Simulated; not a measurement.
**Field-gradient calculation, with input and output: SnO$_{2}$ (part 1 of 2)**

SnO$_{2}$ (12 atoms in the cell), computed with DFT, PBE, plane waves, PAW, no spin polarisation.

The structure derives from a Materials Project entry. Figures and captions count atoms from 1; the log counts them from 0 in places.

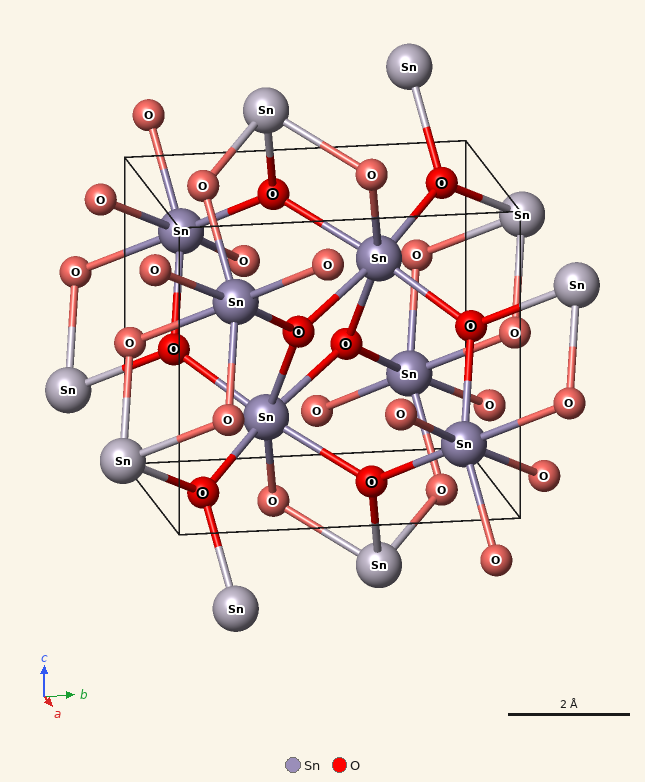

The structure (ball-and-stick view of the cell of the calculation, seen slightly off an axis; neighbours outside the cell are drawn fainter).

Key numbers

```csv
quantity,value
outcome,converged
space group (tolerance 0.01 Å),Pbcn (60)
electrons treated,104
free energy,−28635.6144 eV
Fermi energy,9.948 eV
gap on the k-point mesh,1.36 eV
pressure,6.96 GPa
field gradient V_zz (10²¹ V/m²),"Sn −2.57, Sn −2.57, Sn −2.57, Sn −2.57, O −10.82, O −10.82, O −10.82, O −10.82 (the first 8 of 12 sites)"
"largest force (length of the vector), held atoms and coordinates included",0.088 eV/Å
hardware,"1 thread of Intel Xeon (Sapphire Rapids), 64 GiB of memory available, shared host"
wall time,47 s
peak memory,0.6 GiB
```

Settings chosen away from the usual ones: scf.lower_state_search = "light", crystal.symmetry = {"detect": false}. Warnings of the run: the field gradients leave out spin–orbit coupling. The cell is under a pressure of 7.0 GPa at this level, so it is not at its equilibrium volume.

Input file
```yaml
crystal:
  lattice:
    - [4.73514617, 0.0, 0.0]
    - [0.0, 5.75091223, 0.0]
    - [0.0, 0.0, 5.24711425]
  atoms:
    - { symbol: Sn, position: [0.5, 0.66544775, 0.75] }
    - { symbol: Sn, position: [0.0, 0.83455225, 0.25] }
    - { symbol: Sn, position: [0.5, 0.33455225, 0.25] }
    - { symbol: Sn, position: [0.0, 0.16544775, 0.75] }
    - { symbol: O, position: [0.73030504, 0.60712347, 0.07860358] }
    - { symbol: O, position: [0.23030504, 0.89287653, 0.92139642] }
    - { symbol: O, position: [0.76969496, 0.89287653, 0.57860358] }
    - { symbol: O, position: [0.26969496, 0.60712347, 0.42139642] }
    - { symbol: O, position: [0.73030504, 0.39287653, 0.57860358] }
    - { symbol: O, position: [0.23030504, 0.10712347, 0.42139642] }
    - { symbol: O, position: [0.76969496, 0.10712347, 0.07860358] }
    - { symbol: O, position: [0.26969496, 0.39287653, 0.92139642] }
  symmetry: { detect: false }
kpoints:
  mp_grid: { grid: [5, 4, 5] }
scf:
  occupations: { method: fermi_dirac, width: 0.02 }
  lower_state_search: light
hamiltonian:
  xc: pbe
  pseudopotentials: { kind: paw, frozen_core: stored }
output:
  forces: true
  stress: true
  populations: true
  efg: { quadrupole_moments_barn: { Sn: -0.132, O: -0.02558 } }
  write_density: true
  write_potential: true
  elf: true
  volumetric_format: npy
```

Launch command:
```bash
dft run input.yaml --threads 1 --pin off --max-ram 3072MiB --backend cpu --events-out ev --progress --plain --runs-dir out
```

What the program printed
```
Sn: output.efg is read without spin–orbit coupling, which moves field gradients at and beside such atoms by some per cent and up to a factor of two; PAW files take it under magnetization.noncollinear and magnetization.spin_orbit
Engine: dft, x86_64-unknown-linux-gnu
Pseudopotentials: kind: paw
Pseudopotential: Sn, paw, valence charge 14, recommended cutoff 420 eV (normal), Sn.paw
Pseudopotential: O, paw, valence charge 6, recommended cutoff 420 eV (normal), O.paw
Functional definition: PBE
  parameter kappa = 0.804
  parameter beta = 0.06672455060314922
  exchange = pbe_x(kappa = kappa, mu = beta*pi^2/3)
  correlation = pbe_c(beta = beta)
Crystal: 12 atoms, lattice volume = 142.886 Å³
Basis set: ecut = 420 eV, 2809 PW (Γ), exchange–correlation on 64×80×72 points (8 copies of the dense FFT grid, shifted against one another)
Bands: 64, of which v1, the nominal top of the filled ones, is band 52 counted from 1 (51 counted from 0)
Symmetry: 1 space group operations
k-points: 51 of 100 (time reversal used)
Non-local potential: Sn, projectors of the file, l = 0: 2, l = 1: 2, l = 2: 2, l = 3: 2
Non-local potential: O, projectors of the file, l = 0: 2, l = 1: 2, l = 2: 1
PAW form: soft (Blöchl's): semilocal exchange-correlation on the pseudo side does not see the compensation charge
PAW one-centre angular grid: Sn, 590 points (default); XC on 64 Gauss nodes
PAW one-centre angular grid: O, 110 points (default); XC on 64 Gauss nodes
Initial density: superposition of atomic densities (neutral atoms: chi_scale 0, normalization atom), corrected by the library's trained network
Initial wavefunctions: pseudopotential atomic-orbital guess
Functional: x = pbe(κ = 0.804, μ = 0.2195149727645171), c = pbe(β = 0.06672455060314922)
SCF iter   1: F=—  HF=-28635.610947 eV  |F-HF|=—  |Δ(HF+E_count)|=         —  Δρ=1.48e-3  dr2=1.36e-3  ethr=1.77e-3  ⟨swp⟩=6.6  Hψ=13476  notcnv=0  defer=23
preconditioner: auto → Resta (q_TF=auto, 2.588 Å⁻¹)  ε∞=3.6  [insulator: Δε(μ)=1.364 eV  Ē_g=19.590 eV  σ=0.020 eV  W_gap=1.00  n_scr=38 (ndim 8)  ℏωp=31.7 eV  f_vac=0.028  D(μ)=0.00/eV (n_scr^D=0)  ε∞_Penn≈3.6]
SCF iter   2: F=—  HF=-28635.613656 eV  |F-HF|=—  |Δ(HF+E_count)|=   2.71e-3  Δρ=7.97e-4  dr2=3.74e-4  ethr=1.31e-6  ⟨swp⟩=2.6  Hψ=6673  notcnv=0  defer=311
SCF iter   3: F=—  HF=-28635.614196 eV  |F-HF|=—  |Δ(HF+E_count)|=   5.40e-4  Δρ=3.52e-4  dr2=8.89e-5  ethr=3.60e-7  ⟨swp⟩=2.3  Hψ=4799  notcnv=0  defer=311
SCF iter   4: F=—  HF=-28635.614419 eV  |F-HF|=—  |Δ(HF+E_count)|=   2.23e-4  Δρ=6.69e-5  dr2=6.12e-6  ethr=8.55e-8  ⟨swp⟩=2.1  Hψ=4607  notcnv=0  defer=311
SCF iter   5: F=—  HF=-28635.614423 eV  |F-HF|=—  |Δ(HF+E_count)|=   4.86e-6  Δρ=1.73e-5  dr2=4.70e-7  ethr=5.88e-9  ⟨swp⟩=2.0  Hψ=5506  notcnv=0  defer=311
SCF iter   6: F=—  HF=-28635.614424 eV  |F-HF|=—  |Δ(HF+E_count)|=   5.11e-7  Δρ=1.26e-5  dr2=1.88e-7  ethr=9.62e-11  ⟨swp⟩=16.3  Hψ=26748  notcnv=0
SCF iter   7: F=-28635.614424 eV  HF=-28635.614424 eV  |F-HF|=3.41e-8  |Δ(HF+E_count)|=   1.47e-8  Δρ=6.88e-6  dr2=5.72e-8  ethr=9.62e-11  ⟨swp⟩=10.0  Hψ=20795  notcnv=0
SCF 1 converged in 7 iterations: F = -28635.614424 eV  dr2 = 5.72e-8
  greatest PAW one-centre occupation: 0.996 electrons in one spin orbital (limit 2), on the Sn atom at site 1 (counted from 0), in its partial waves of l = 2
```

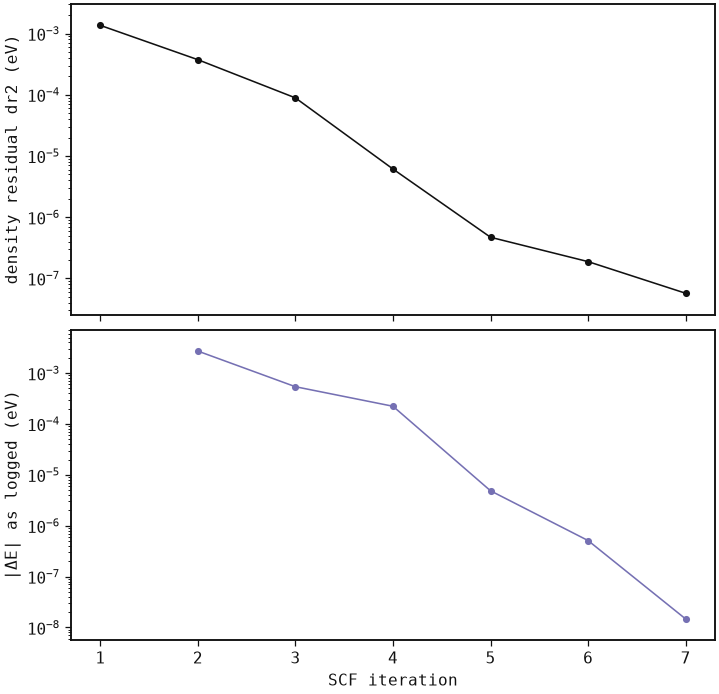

Convergence of the self-consistent field: density residual dr2 and size of the energy change against the SCF iteration. The residual falls at every step.

```
SCF converged after 7 iterations
Free energy (F): -28635.614424 eV
Harris-Foulkes:  -28635.614424 eV  (|F-HF|=3.41e-8)
Internal energy: -28635.614424 eV  (E = F + TS)
E sigma→0 (E₀):  -28635.614424 eV
Fermi energy:    9.947679 eV
--- Per-component energies (eV) ---
  E_band       = -222.479673
  E_kinetic    = 2165.465017
  E_local      = -5589.806741  (includes V_loc(G=0)·N_el)
  E_nonlocal   = 268.900021
  E_hartree    = 2920.616642
  E_xc         = -2108.928051
  E_vxc        = -1126.756173  (∫ρ·V_xc dr)
  E_paw        = -17859.041245  (= ΣΔE_a)
  E_vpaw       = -1781.536039  (= ΣTr[D̂ρ^β])
  E_aug_tail   = 0.019777  (compensation charges beyond the density's cutoff)
  E_ewald      = -8432.839844
  E_smearing   = -0.000000  (= −TS)
  E_closure    = -0.000000  (closes the sum)
  Σ components = -28635.614424   (vs F -28635.614424, Δ=0.00e0)
--- Forces (eV/Å), atoms counted from 1 ---
  atom   1  Sn    -0.00002297     0.04557785    -0.00003366
  atom   2  Sn     0.00002272    -0.04557888    -0.00000816
  atom   3  Sn     0.00002412    -0.04558322     0.00001624
  atom   4  Sn    -0.00002825     0.04556673     0.00002199
  atom   5  O      0.05953483    -0.06060744    -0.02276141
  atom   6  O      0.05951070     0.06058479     0.02277935
  atom   7  O     -0.05952946     0.06060086    -0.02277180
  atom   8  O     -0.05951124    -0.06056294     0.02277710
  atom   9  O      0.05951087     0.06058106    -0.02278448
  atom  10  O      0.05952799    -0.06061163     0.02276455
  atom  11  O     -0.05951057    -0.06057033    -0.02277377
  atom  12  O     -0.05953308     0.06061246     0.02277467
  max |Σ_I F_I| component: 9.32e-6 eV/Å
--- Stress (GPa, compression-positive) ---
        6.665124       0.000176       0.000009
        0.000176       6.971457      -0.000006
        0.000009      -0.000006       7.240265
  P = ⅓ Tr σ = 6.9589 GPa (69.589 kbar)
--- PAW observables at the nuclei: V_zz in 10²¹ V/m², potentials from the cell's mean, atoms counted from 1 ---
  atom   1  Sn V_zz =    -2.569241   η = 0.5908   by run symmetry: not_imposed   C_q = +8.2004 MHz
            electrostatic potential = -8174.554567 V   contact ρ = none
  atom   2  Sn V_zz =    -2.569231   η = 0.5909   by run symmetry: not_imposed   C_q = +8.2003 MHz
            electrostatic potential = -8174.554573 V   contact ρ = none
  atom   3  Sn V_zz =    -2.569221   η = 0.5909   by run symmetry: not_imposed   C_q = +8.2003 MHz
            electrostatic potential = -8174.554572 V   contact ρ = none
  atom   4  Sn V_zz =    -2.569250   η = 0.5908   by run symmetry: not_imposed   C_q = +8.2004 MHz
            electrostatic potential = -8174.554568 V   contact ρ = none
  atom   5  O  V_zz =   -10.824772   η = 0.4166   by run symmetry: not_imposed   C_q = +6.6954 MHz
            electrostatic potential = -627.327467 V   contact ρ = none
  atom   6  O  V_zz =   -10.824696   η = 0.4166   by run symmetry: not_imposed   C_q = +6.6953 MHz
            electrostatic potential = -627.328320 V   contact ρ = none
  atom   7  O  V_zz =   -10.824763   η = 0.4166   by run symmetry: not_imposed   C_q = +6.6954 MHz
            electrostatic potential = -627.327706 V   contact ρ = none
  atom   8  O  V_zz =   -10.824646   η = 0.4166   by run symmetry: not_imposed   C_q = +6.6953 MHz
            electrostatic potential = -627.328851 V   contact ρ = none
  atom   9  O  V_zz =   -10.824696   η = 0.4166   by run symmetry: not_imposed   C_q = +6.6953 MHz
            electrostatic potential = -627.328389 V   contact ρ = none
  atom  10  O  V_zz =   -10.824763   η = 0.4166   by run symmetry: not_imposed   C_q = +6.6954 MHz
            electrostatic potential = -627.327550 V   contact ρ = none
  atom  11  O  V_zz =   -10.824651   η = 0.4166   by run symmetry: not_imposed   C_q = +6.6953 MHz
            electrostatic potential = -627.328802 V   contact ρ = none
  atom  12  O  V_zz =   -10.824789   η = 0.4166   by run symmetry: not_imposed   C_q = +6.6954 MHz
            electrostatic potential = -627.327324 V   contact ρ = none
--- Band table (eV; the first three rows and the last of 51) ---
  k-point 0: bands = ["-11.4224", "-11.2849", "-11.2039", "-10.9111", "-10.7866", "-10.6218", "-10.5222", "-10.5081", "-10.4722", "-10.4307", "-10.4123", "-10.4066", "-10.3755", "-10.3690", "-10.3358", "-10.3237", "-10.3187", "-10.3132", "-10.3048", "-10.2860", "-9.4044", "-7.7555", "-7.5099", "-7.3975", "-7.1594", "-6.0182", "-5.9619", "-5.7863", "1.5021", "2.5182", "2.7013", "4.1893", "4.5858", "4.8992", "5.1691", "6.3730", "6.3866", "6.3882", "6.5312", "7.0659", "7.2344", "7.2474", "7.8816", "7.9040", "8.1515", "8.3601", "8.6393", "8.6520", "8.6681", "9.0933", "9.1268", "9.2318", "10.6120", "15.4239", "15.4955", "16.0818", "16.2917", "17.1691", "17.9158", "19.3072", "19.4405", "19.5850", "20.1346", "20.5662"]
  k-point 1: bands = ["-11.3564", "-11.3431", "-11.3036", "-10.7692", "-10.6896", "-10.6281", "-10.6119", "-10.5168", "-10.4740", "-10.4312", "-10.4161", "-10.4109", "-10.3948", "-10.3764", "-10.3637", "-10.3230", "-10.3038", "-10.3022", "-10.2996", "-10.2930", "-9.2861", "-7.9678", "-7.4567", "-7.3025", "-7.2787", "-5.9402", "-5.9116", "-5.9089", "1.5812", "2.4847", "2.8445", "4.3953", "4.8817", "4.9919", "5.0495", "5.6425", "5.9705", "6.2574", "6.5411", "7.1323", "7.1873", "7.8418", "7.9256", "7.9737", "8.0197", "8.2397", "8.5971", "8.6285", "8.6341", "9.0883", "9.1289", "9.1301", "11.5043", "15.2181", "15.4126", "16.0480", "16.6397", "17.2181", "17.3726", "18.4516", "19.2706", "19.7839", "20.1815", "20.5569"]
```
